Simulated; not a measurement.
# SiO₂: density of states around the gap, and what it means for S

Cristobalite (SiO₂) (space group P4₁2₁2, No. 92), with a = 5.029 Å and c = 7.010 Å. The bands were computed in the unnamed code with r²SCAN on 8 × 8 × 6 k-points. The curves assume rigid bands and one relaxation time τ for all carriers. The cell was relaxed with PBEsol.

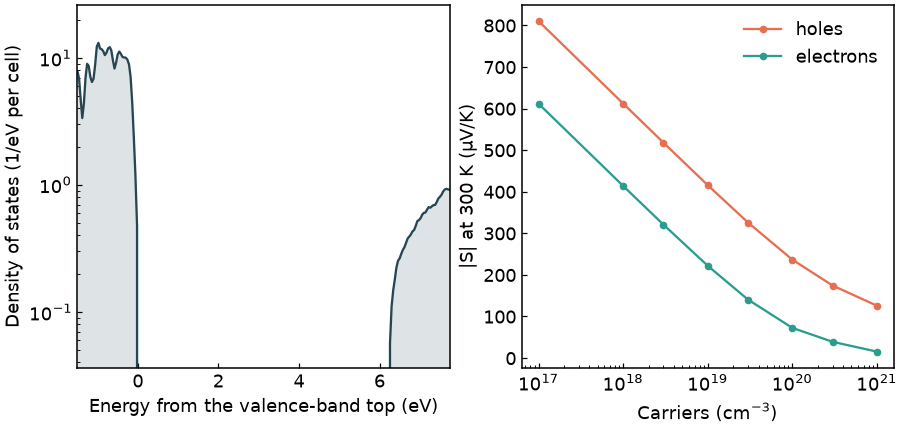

The computed gap is 6.24 eV; gaps from r²SCAN are as a rule too small. Within 0.3 eV of the edges of the gap the cell has 1.6 states below and 0.056 above, both spins counted. Where an edge holds more states, the same number of carriers leaves the Fermi level further out of the band, so |S| is larger for holes: 237 against 73 µV/K for electrons at 10²⁰ cm⁻³. A crystal with so wide a gap can hardly be doped like this; the curves show what its bands alone would give. SiO₂ usually takes another structure.

Measured cost of this study's runs, whether or not they are used above (unnamed code, r2SCAN, SiO2, 12 atoms, k-mesh 4×4×4, cutoff 600 eV), all on 4 threads of Arm Neoverse V1, shared host:

| run | dense mesh | wall time |
| --- | --- | --- |
| SCF | – | 15 s |
| SCF, dense-mesh levels and bands, from a saved state | 8×8×6 | 70 s |
| SCF and states at listed k-points, from a saved state | – | 83 s |

Each time is that of one step. Some steps read the files of earlier runs, which need not all be listed here.
